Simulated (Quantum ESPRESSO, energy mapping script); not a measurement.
**Spin model of CrBr2 from collinear orders (strain in the xy plane -3 %)**

Aim: the exchange couplings of CrBr2 from the energies of a few collinear orders, and the ordering temperature that they give.

Main program and level: Quantum ESPRESSO 7.5; PBE with U = 3.5 eV on Cr d, ortho-atomic projectors; plane waves, U on orthogonalised atomic orbitals unless named otherwise, collinear spin, no spin–orbit coupling.

## Step 1: The structure

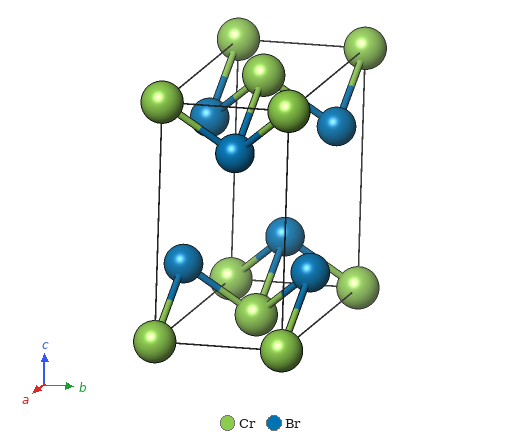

Start, viewed slightly off an axis; chromium green, bromine blue. This picture shows the conventional cell, with its axes. Some periodic images of atoms are drawn too.

The cell comes from a database of computed structures, and need not be the one that the compound takes in experiment.

This cell differs from the given one by: strain in the xy plane -3 %. Atoms follow the cell and are not relaxed.

A Hubbard U penalises fractional filling of the shell. It raises the cost of virtual hops to the neighbours, so couplings that rest on such hops usually weaken. These runs use Quantum ESPRESSO.

## Step 2: Order 1: parallel, cell A of 6 atoms

The parallel order is the zero of energy for this cell and mesh.

The potential files are GBRV's for PBE; pw.x takes the functional from them.

Input file pw.in:

```
&control
  calculation = 'scf'
  prefix = 'pw'
  outdir = './tmp/'
  pseudo_dir = './pseudo/'
  verbosity = 'low'
/
&system
  ibrav = 0
  nat = 6
  ntyp = 2
  ecutwfc = 45
  ecutrho = 360
  nbnd = 44
  occupations = 'smearing'
  smearing = 'fd'
  degauss = 0.00367493
  nspin = 2
  starting_magnetization(1) = 0.2143
/
&electrons
  conv_thr = 1.5e-08
  electron_maxstep = 120
  mixing_beta = 0.3
  mixing_mode = 'plain'
/
ATOMIC_SPECIES
  Cr 51.9961 Cr.upf
  Br 79.9040 Br.upf
CELL_PARAMETERS angstrom
  3.63232893 -1.77612335 0.00000000
  0.70504159 0.00000000 -6.46594600
  3.63232893 5.32837005 0.00000000
ATOMIC_POSITIONS crystal
  Cr 0.00000000 0.00000000 0.00000000
  Cr 0.50000000 0.00000000 0.50000000
  Br 0.96866100 0.76677200 0.32288700
  Br 0.46866100 0.76677200 0.82288700
  Br 0.53133900 0.23322800 0.17711300
  Br 0.03133900 0.23322800 0.67711300
K_POINTS automatic
  5 4 3 0 0 0
HUBBARD {ortho-atomic}
U Cr-3d 3.5
```

The run is started by

```sh
$ OMP_NUM_THREADS=1 mpirun -n 4 pw.x -nk 4 -in pw.in > pw.out
```

The program printed:

```text
Program PWSCF v.7.5 starts
[...]
unit-cell volume          =    1126.0222 (a.u.)^3
     number of atoms/cell      =            6
[...]
number of electrons       =        56.00
     number of Kohn-Sham states=           44
     kinetic-energy cutoff     =      45.0000  Ry
     charge density cutoff     =     360.0000  Ry
     scf convergence threshold =      1.5E-08
[...]
Exchange-correlation=  SLA  PW   PBX  PBC
[...]
Hubbard projectors: ortho-atomic
     Hubbard parameters of DFT+U (Dudarev formulation) in eV:
[...]
atomic species   magnetization
[...]
2 Sym. Ops., with inversion, found
[...]
number of k points=    31  Fermi-Dirac smearing, width (Ry)=  0.0037
[...]
Number of occupied Hubbard levels =    6.8000
     Atomic wfc used for Hubbard projectors are orthogonalized
[...]
iteration #  1     ecut=    45.00 Ry     beta= 0.30
[...]
Number of occupied Hubbard levels =    8.9773
[...]
total energy              =    -538.42656927 Ry
     estimated scf accuracy    <       0.35006045 Ry
     total magnetization       =     8.00 Bohr mag/cell
     absolute magnetization    =     8.46 Bohr mag/cell
     iteration #  2     ecut=    45.00 Ry     beta= 0.30
[...]
total energy              =    -538.48730327 Ry
     estimated scf accuracy    <       0.07485592 Ry
     total magnetization       =     8.00 Bohr mag/cell
     absolute magnetization    =     8.33 Bohr mag/cell
     iteration #  3     ecut=    45.00 Ry     beta= 0.30
[...]
total energy              =    -538.50704755 Ry
     estimated scf accuracy    <       0.02210374 Ry
     total magnetization       =     8.00 Bohr mag/cell
     absolute magnetization    =     8.41 Bohr mag/cell
     iteration #  4     ecut=    45.00 Ry     beta= 0.30
[...]
total energy              =    -538.51516868 Ry
     estimated scf accuracy    <       0.00748883 Ry
     total magnetization       =     8.00 Bohr mag/cell
     absolute magnetization    =     8.42 Bohr mag/cell
     iteration #  5     ecut=    45.00 Ry     beta= 0.30
[...]
total energy              =    -538.51591473 Ry
     estimated scf accuracy    <       0.00059960 Ry
     total magnetization       =     8.00 Bohr mag/cell
     absolute magnetization    =     8.45 Bohr mag/cell
     iteration #  6     ecut=    45.00 Ry     beta= 0.30
[...]
total energy              =    -538.51605304 Ry
     estimated scf accuracy    <       0.00008833 Ry
     total magnetization       =     8.00 Bohr mag/cell
     absolute magnetization    =     8.46 Bohr mag/cell
     iteration #  7     ecut=    45.00 Ry     beta= 0.30
[...]
total energy              =    -538.51608156 Ry
     estimated scf accuracy    <       0.00001158 Ry
     total magnetization       =     8.00 Bohr mag/cell
     absolute magnetization    =     8.46 Bohr mag/cell
     iteration #  8     ecut=    45.00 Ry     beta= 0.30
[...]
total energy              =    -538.51608655 Ry
     estimated scf accuracy    <       0.00000348 Ry
     total magnetization       =     8.00 Bohr mag/cell
     absolute magnetization    =     8.46 Bohr mag/cell
     iteration #  9     ecut=    45.00 Ry     beta= 0.30
[...]
total energy              =    -538.51608796 Ry
     estimated scf accuracy    <       0.00000098 Ry
     total magnetization       =     8.00 Bohr mag/cell
     absolute magnetization    =     8.46 Bohr mag/cell
     iteration # 10     ecut=    45.00 Ry     beta= 0.30
[...]
total energy              =    -538.51608859 Ry
     estimated scf accuracy    <       0.00000008 Ry
     total magnetization       =     8.00 Bohr mag/cell
     absolute magnetization    =     8.46 Bohr mag/cell
     iteration # 11     ecut=    45.00 Ry     beta= 0.30
[...]
total energy              =    -538.51608883 Ry
     estimated scf accuracy    <       0.00000003 Ry
     total magnetization       =     8.00 Bohr mag/cell
     absolute magnetization    =     8.46 Bohr mag/cell
     iteration # 12     ecut=    45.00 Ry     beta= 0.30
[...]
total energy              =    -538.51608895 Ry
     estimated scf accuracy    <       0.00000002 Ry
     total magnetization       =     8.00 Bohr mag/cell
     absolute magnetization    =     8.46 Bohr mag/cell
     iteration # 13     ecut=    45.00 Ry     beta= 0.30
[...]
Magnetic moment per site  (integrated on atomic sphere of radius R)
     atom   1 (R=0.255)  charge= 12.0436  magn=  3.5496
     atom   2 (R=0.255)  charge= 12.0434  magn=  3.5496
     atom   3 (R=0.255)  charge=  4.7418  magn= -0.0280
     atom   4 (R=0.255)  charge=  4.7418  magn= -0.0280
     atom   5 (R=0.255)  charge=  4.7418  magn= -0.0280
     atom   6 (R=0.255)  charge=  4.7418  magn= -0.0280
[...]
-0.005  0.031 -0.000  0.009  0.000
       0.000 -0.000  0.111 -0.000 -0.055
       0.002  0.009 -0.000  0.032  0.000
      -0.000  0.000 -0.055  0.000  0.052
     Number of occupied Hubbard levels =    8.9274
 ------ SPIN UP ------------
          k = 0.0000 0.0000 0.0000 (  5709 PWs)   bands (ev):
   -67.5421 -67.5412 -39.0551 -39.0382 -39.0367 -39.0344 -38.6857 -38.6855
   -10.7355 -10.0686 -10.0114  -9.8603  -0.8245  -0.7097   0.4948   0.7623
     0.8545   1.1423   1.5805   1.6044   2.0091   2.2133   2.3742   2.4342
     2.4529   2.7336   2.8791   2.9415   2.9788   3.0746   4.2852   4.3190
     6.8454   6.8932   8.0647   9.1587   9.4749   9.5416  11.4703  12.0217
    12.4074  13.9579  14.1099  14.3729
          k = 0.0928 0.1897 0.0101 (  5734 PWs)   bands (ev):
   -67.5418 -67.5414 -39.0509 -39.0424 -39.0362 -39.0350 -38.6857 -38.6856
   -10.5768 -10.2227 -10.0125  -9.9024  -0.4032  -0.1998   0.3872   0.7006
     0.8406   1.0563   1.2327   1.3273   1.6492   1.8953   2.1260   2.5478
     2.5807   2.7470   2.8375   3.0049   3.1486   3.4050   4.0710   4.1879
     6.5719   6.7271   9.1348   9.8127   9.9376  10.0285  11.6473  12.3553
    12.4811  13.0130  13.7030  13.8235
          k = 0.0000 0.0000-0.1563 (  5735 PWs)   bands (ev):
[...]
12.6749  13.0898  13.3778  14.3544
          k = 0.0928 0.1897-0.1462 (  5735 PWs)   bands (ev):
[...]
12.6507  12.8745  13.4003  13.5043
          k =-0.0928-0.1897-0.1664 (  5730 PWs)   bands (ev):
[...]
12.5157  13.0969  13.4362  13.5504
          k = 0.0000 0.0000 0.3127 (  5748 PWs)   bands (ev):
[...]
12.3862  12.8682  13.7692  14.1126
          k = 0.0928 0.1897 0.3228 (  5750 PWs)   bands (ev):
[...]
12.7341  12.8489  13.3381  13.7099
          k = 0.1670-0.1138 0.0182 (  5720 PWs)   bands (ev):
[...]
12.5841  13.2020  13.7774  13.7975
          k = 0.2597 0.0759 0.0283 (  5747 PWs)   bands (ev):
[...]
12.1338  12.6232  12.8511  13.2720
          k = 0.0742-0.3035 0.0081 (  5738 PWs)   bands (ev):
[...]
12.6415  12.9358  13.2102  13.5869
          k = 0.1670-0.1138-0.1381 (  5735 PWs)   bands (ev):
[...]
k = 0.2597 0.0759-0.1280 (  5741 PWs)   bands (ev):
[...]
k = 0.0742-0.3035-0.1482 (  5737 PWs)   bands (ev):
[...]
k = 0.1670-0.1138 0.3309 (  5732 PWs)   bands (ev):
[...]
[... cut ...]
[...]
k = 0.0928 0.1897-0.1462 (  5735 PWs)   bands (ev):
[...]
k =-0.0928-0.1897-0.1664 (  5730 PWs)   bands (ev):
[...]
k = 0.0000 0.0000 0.3127 (  5748 PWs)   bands (ev):
[...]
k = 0.0928 0.1897 0.3228 (  5750 PWs)   bands (ev):
[...]
k = 0.1670-0.1138 0.0182 (  5720 PWs)   bands (ev):
[...]
k = 0.2597 0.0759 0.0283 (  5747 PWs)   bands (ev):
[...]
k = 0.0742-0.3035 0.0081 (  5738 PWs)   bands (ev):
[...]
k = 0.1670-0.1138-0.1381 (  5735 PWs)   bands (ev):
[...]
k = 0.2597 0.0759-0.1280 (  5741 PWs)   bands (ev):
[...]
k = 0.0742-0.3035-0.1482 (  5737 PWs)   bands (ev):
[...]
k = 0.1670-0.1138 0.3309 (  5732 PWs)   bands (ev):
[...]
k = 0.2597 0.0759 0.3410 (  5734 PWs)   bands (ev):
[...]
k = 0.0742-0.3035 0.3208 (  5745 PWs)   bands (ev):
[...]
k = 0.1670-0.1138 0.1745 (  5729 PWs)   bands (ev):
[...]
k = 0.2597 0.0759 0.1847 (  5751 PWs)   bands (ev):
[...]
k = 0.0742-0.3035 0.1644 (  5736 PWs)   bands (ev):
[...]
k = 0.3339-0.2276 0.0364 (  5734 PWs)   bands (ev):
[...]
k = 0.3339-0.2276-0.1199 (  5736 PWs)   bands (ev):
[...]
k = 0.4267-0.0379-0.1098 (  5754 PWs)   bands (ev):
[...]
k = 0.2412-0.4174-0.1300 (  5759 PWs)   bands (ev):
[...]
k = 0.4267-0.0379 0.3592 (  5741 PWs)   bands (ev):
[...]
13.4374  13.8042  13.8412  14.2807
          k = 0.2412-0.4174 0.3390 (  5765 PWs)   bands (ev):
[...]
13.7272  13.7486  13.9689  14.2806
          k = 0.3339-0.2276 0.1927 (  5732 PWs)   bands (ev):
[...]
12.8180  13.9459  14.1575  14.1637
          k = 0.4267-0.0379 0.2029 (  5757 PWs)   bands (ev):
[...]
13.1107  13.5560  13.7224  14.0807
          k = 0.2412-0.4174 0.1826 (  5747 PWs)   bands (ev):
   -63.5977 -63.5973 -35.4290 -35.4149 -35.4053 -35.4021 -34.2682 -34.2653
   -10.2157 -10.1156 -10.0607  -9.9235   0.0831   0.1898   0.6589   0.6601
     1.3116   1.8342   1.9171   1.9280   2.1532   2.1912   2.2182   2.6215
     8.3007   8.4730   8.7883   8.9234   9.2800   9.3882   9.5915   9.6851
     9.7311  10.0719  10.5171  10.6579  10.7911  11.6876  12.7697  13.1577
    13.2659  13.6679  13.9398  14.0791
     the Fermi energy is     5.3380 ev
!    total energy              =    -538.51608905 Ry
     estimated scf accuracy    <          3.5E-09 Ry
     smearing contrib. (-TS)   =      -0.00000000 Ry
     internal energy E=F+TS    =    -538.51608905 Ry
     The total energy is F=E-TS. E is the sum of the following terms:
     one-electron contribution =    -345.43634111 Ry
     hartree contribution      =     188.90544690 Ry
     xc contribution           =    -150.05336548 Ry
     ewald contribution        =    -232.05911155 Ry
     Hubbard energy            =       0.12728218 Ry
     total magnetization       =     8.00 Bohr mag/cell
     absolute magnetization    =     8.46 Bohr mag/cell
     convergence has been achieved in  13 iterations
=------------------------------------------------------------------------------=
   JOB DONE.
=------------------------------------------------------------------------------=
```

Run time: 2.2 min. Hardware: 4 MPI ranks of Arm Neoverse V1, shared host; peak memory 1.2 GiB; 8.6 min of CPU time.

Spin moment in the sphere by atom:

```
atom  spin moment in the sphere (μB)
 Cr1                            3.55
 Cr2                            3.55
 Br3                           -0.03
 Br4                           -0.03
 Br5                           -0.03
 Br6                           -0.03
```

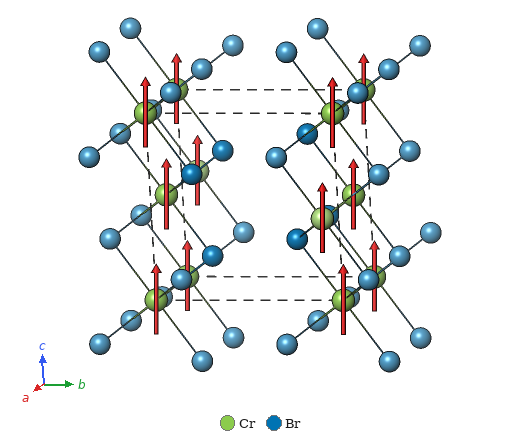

Spin moment in the sphere as arrows, the longest 3.55 μB. Up and down stand for the sign. Arrows give size and sign along the axis of quantisation, drawn up and down the page. Some periodic images of atoms are drawn too.

The run ends ferromagnetic.

## Step 3: Compensated +− start in cell A (6 atoms)

This order reverses 2 of the 2 neighbours at 3.55 Å, 2 of the 4 neighbours at 4.04 Å and 0 of the 2 neighbours at 6.50 Å, counted for an average magnetic atom.

Changes to pw.in since step 2:

```diff
@@ -10,6 +10,6 @@
   nat = 6
-  ntyp = 2
+  ntyp = 3
   ecutwfc = 45
   ecutrho = 360
-  nbnd = 44
+  nbnd = 40
   occupations = 'smearing'
@@ -19,2 +19,3 @@
   starting_magnetization(1) = 0.2143
+  starting_magnetization(2) = -0.2143
 /
@@ -27,3 +28,4 @@
 ATOMIC_SPECIES
-  Cr 51.9961 Cr.upf
+  Cr1 51.9961 Cr.upf
+  Cr2 51.9961 Cr.upf
   Br 79.9040 Br.upf
@@ -34,4 +36,4 @@
 ATOMIC_POSITIONS crystal
-  Cr 0.00000000 0.00000000 0.00000000
-  Cr 0.50000000 0.00000000 0.50000000
+  Cr1 0.00000000 0.00000000 0.00000000
+  Cr2 0.50000000 0.00000000 0.50000000
   Br 0.96866100 0.76677200 0.32288700
@@ -43,2 +45,3 @@
 HUBBARD {ortho-atomic}
-U Cr-3d 3.5
+U Cr1-3d 3.5
+U Cr2-3d 3.5
```

The program printed:

```text
[banner, memory and clock lines left out]
Program PWSCF v.7.5 starts
[...]
unit-cell volume          =    1126.0222 (a.u.)^3
     number of atoms/cell      =            6
[...]
number of electrons       =        56.00
     number of Kohn-Sham states=           40
     kinetic-energy cutoff     =      45.0000  Ry
     charge density cutoff     =     360.0000  Ry
     scf convergence threshold =      1.5E-08
[...]
Exchange-correlation=  SLA  PW   PBX  PBC
[...]
Hubbard projectors: ortho-atomic
     Hubbard parameters of DFT+U (Dudarev formulation) in eV:
[...]
atomic species   magnetization
[...]
2 Sym. Ops., with inversion, found
[...]
number of k points=    31  Fermi-Dirac smearing, width (Ry)=  0.0037
[...]
Number of occupied Hubbard levels =    6.8000
     Atomic wfc used for Hubbard projectors are orthogonalized
[...]
iteration #  1     ecut=    45.00 Ry     beta= 0.30
[...]
Number of occupied Hubbard levels =    8.9931
[...]
total energy              =    -538.43070352 Ry
     estimated scf accuracy    <       0.34614180 Ry
     total magnetization       =     0.00 Bohr mag/cell
     absolute magnetization    =     8.32 Bohr mag/cell
     iteration #  2     ecut=    45.00 Ry     beta= 0.30
[...]
total energy              =    -538.48802601 Ry
     estimated scf accuracy    <       0.07630470 Ry
     total magnetization       =     0.00 Bohr mag/cell
     absolute magnetization    =     8.23 Bohr mag/cell
     iteration #  3     ecut=    45.00 Ry     beta= 0.30
[...]
total energy              =    -538.50783559 Ry
     estimated scf accuracy    <       0.02206779 Ry
     total magnetization       =     0.00 Bohr mag/cell
     absolute magnetization    =     8.34 Bohr mag/cell
[...]
total energy              =    -538.51784609 Ry
[...]
iteration # 13     ecut=    45.00 Ry     beta= 0.30
[...]
total energy              =    -538.51784618 Ry
     estimated scf accuracy    <       0.00000002 Ry
     total magnetization       =    -0.00 Bohr mag/cell
     absolute magnetization    =     8.39 Bohr mag/cell
     iteration # 14     ecut=    45.00 Ry     beta= 0.30
[...]
Magnetic moment per site  (integrated on atomic sphere of radius R)
     atom   1 (R=0.255)  charge= 12.0422  magn=  3.5348
     atom   2 (R=0.255)  charge= 12.0419  magn= -3.5347
[...]
-10.7178 -10.0800 -10.0202  -9.8644  -0.5573  -0.4097   0.5462   1.0188
     1.1846   1.4547   1.6336   2.1180   2.2503   2.4915   2.5792   2.9334
[...]
k = 0.0928 0.1897 0.0101 (  5734 PWs)   bands (ev):
[...]
k = 0.0000 0.0000-0.1563 (  5735 PWs)   bands (ev):
[...]
k = 0.0928 0.1897-0.1462 (  5735 PWs)   bands (ev):
[...]
k =-0.0928-0.1897-0.1664 (  5730 PWs)   bands (ev):
[...]
k = 0.0000 0.0000 0.3127 (  5748 PWs)   bands (ev):
[...]
k = 0.1670-0.1138 0.0182 (  5720 PWs)   bands (ev):
[...]
k = 0.0742-0.3035 0.0081 (  5738 PWs)   bands (ev):
[...]
k = 0.1670-0.1138-0.1381 (  5735 PWs)   bands (ev):
[...]
k = 0.2597 0.0759-0.1280 (  5741 PWs)   bands (ev):
[...]
k = 0.0742-0.3035-0.1482 (  5737 PWs)   bands (ev):
[...]
[... cut ...]
[...]
------ SPIN DOWN ----------
[...]
k = 0.0000 0.0000-0.1563 (  5735 PWs)   bands (ev):
[...]
k = 0.0928 0.1897-0.1462 (  5735 PWs)   bands (ev):
[...]
k =-0.0928-0.1897-0.1664 (  5730 PWs)   bands (ev):
[...]
k = 0.1670-0.1138 0.0182 (  5720 PWs)   bands (ev):
[...]
k = 0.1670-0.1138-0.1381 (  5735 PWs)   bands (ev):
[...]
k = 0.2597 0.0759-0.1280 (  5741 PWs)   bands (ev):
[...]
k = 0.0742-0.3035-0.1482 (  5737 PWs)   bands (ev):
[...]
k = 0.2597 0.0759 0.3410 (  5734 PWs)   bands (ev):
[...]
k = 0.2597 0.0759 0.1847 (  5751 PWs)   bands (ev):
[...]
k = 0.3339-0.2276-0.1199 (  5736 PWs)   bands (ev):
[...]
k = 0.4267-0.0379-0.1098 (  5754 PWs)   bands (ev):
[...]
k = 0.2412-0.4174-0.1300 (  5759 PWs)   bands (ev):
[...]
k = 0.4267-0.0379 0.2029 (  5757 PWs)   bands (ev):
[...]
k = 0.2412-0.4174 0.1826 (  5747 PWs)   bands (ev):
[...]
2.8857   2.9477   3.1136   3.9816   6.5488   8.7193   8.8080   9.0366
     9.4345   9.7018  10.0290  10.0879  10.5527  11.3387  12.5720  12.8888
     the Fermi energy is     5.2760 ev
!    total energy              =    -538.51784623 Ry
     estimated scf accuracy    <          2.7E-09 Ry
     smearing contrib. (-TS)   =      -0.00000000 Ry
     internal energy E=F+TS    =    -538.51784623 Ry
     The total energy is F=E-TS. E is the sum of the following terms:
     one-electron contribution =    -345.41469362 Ry
     hartree contribution      =     188.87141004 Ry
     xc contribution           =    -150.04500159 Ry
     ewald contribution        =    -232.05911155 Ry
     Hubbard energy            =       0.12955048 Ry
     total magnetization       =     0.00 Bohr mag/cell
     absolute magnetization    =     8.39 Bohr mag/cell
     convergence has been achieved in  14 iterations
```

Wall time 2.1 min (4 MPI ranks); peak memory 1.2 GiB.

Spin moment in the sphere by atom:

```
atom  spin moment in the sphere (μB)
 Cr1                            3.53
 Cr2                           -3.53
 Br3                           -0.01
 Br4                            0.01
 Br5                            0.01
 Br6                           -0.01
```

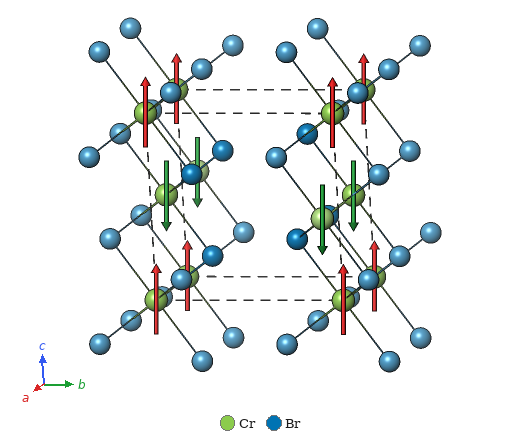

Spin moment in the sphere as arrows, the longest 3.53 μB. Up and down stand for the sign. Arrows give size and sign along the axis of quantisation, drawn up and down the page. The two directions have two colours. Some periodic images of atoms are drawn too.

The run ends antiferromagnetic, 11.95 meV a magnetic atom below the parallel order of its cell, a difference that unlike orbital or electronic states can set, not exchange alone.

## Step 4: Order 3: parallel, cell B of 6 atoms

A new cell needs its own zero of energy.

This run holds the same structure in another cell (a 4.043 → 3.552 Å, b 6.504 → 7.317 Å, c 6.449 → 7.265 Å, α 86.5 → 113.6°, β 81.8 → 90.0°, γ 84.4 → 104.0°).

Input file pw.in:

```
&control
  calculation = 'scf'
  prefix = 'pw'
  outdir = './tmp/'
  pseudo_dir = './pseudo/'
  verbosity = 'low'
/
&system
  ibrav = 0
  nat = 6
  ntyp = 2
  ecutwfc = 45
  ecutrho = 360
  nbnd = 44
  occupations = 'smearing'
  smearing = 'fd'
  degauss = 0.00367493
  nspin = 2
  starting_magnetization(1) = 0.2143
/
&electrons
  conv_thr = 1.5e-08
  electron_maxstep = 120
  mixing_beta = 0.3
  mixing_mode = 'plain'
/
ATOMIC_SPECIES
  Cr 51.9961 Cr.upf
  Br 79.9040 Br.upf
CELL_PARAMETERS angstrom
  0.00000000 -3.55224670 0.00000000
  -2.92728734 1.77612335 -6.46594600
  7.26465786 0.00000000 0.00000000
ATOMIC_POSITIONS crystal
  Cr 0.00000000 0.00000000 0.00000000
  Cr 0.50000000 0.00000000 0.50000000
  Br 0.88338600 0.76677200 0.52916000
  Br 0.38338600 0.76677200 0.02916000
  Br 0.61661400 0.23322800 0.97084000
  Br 0.11661400 0.23322800 0.47084000
K_POINTS automatic
  6 6 3 0 0 0
HUBBARD {ortho-atomic}
U Cr-3d 3.5
```

The program printed:

```text
[banner, memory and clock lines left out]
Program PWSCF v.7.5 starts
[...]
unit-cell volume          =    1126.0222 (a.u.)^3
     number of atoms/cell      =            6
[...]
number of electrons       =        56.00
     number of Kohn-Sham states=           44
     kinetic-energy cutoff     =      45.0000  Ry
     charge density cutoff     =     360.0000  Ry
[...]
The total energy is F=E-TS. E is the sum of the following terms:
     one-electron contribution =    -345.43651981 Ry
     hartree contribution      =     188.90579902 Ry
     xc contribution           =    -150.05348412 Ry
     ewald contribution        =    -232.05911155 Ry
     Hubbard energy            =       0.12726472 Ry
     total magnetization       =     8.00 Bohr mag/cell
     absolute magnetization    =     8.46 Bohr mag/cell
     convergence has been achieved in  13 iterations
[key lines of the parts left out:]
!    total energy              =    -538.51605173 Ry
the Fermi energy is     5.3467 ev
```

Elapsed: 2.1 min, on 4 MPI ranks; peak memory 1.1 GiB.

The run ends ferromagnetic. For each magnetic atom its energy differs from the parallel run of the first cell by 0.25 meV, an error that one common reference would have brought in.

(Part 1 of 2 ends here.)

[Logs and program files are shortened in this print: banners, set-up blocks, solver, clock and traceback lines can be left out without a mark of their own.]

[Logs are printed without paths, hosts, clocks, repeated set-up lines and the standing remarks that a program may print on its own settings, such as how far it seeks lower states.]

[Hosts, paths, dates, database ids (printed as entryN), source tags and the programs' standing remarks are cut or masked in the printed files.]

[Where a cell is said to come from a database of computed structures, the database is the Materials Project.]
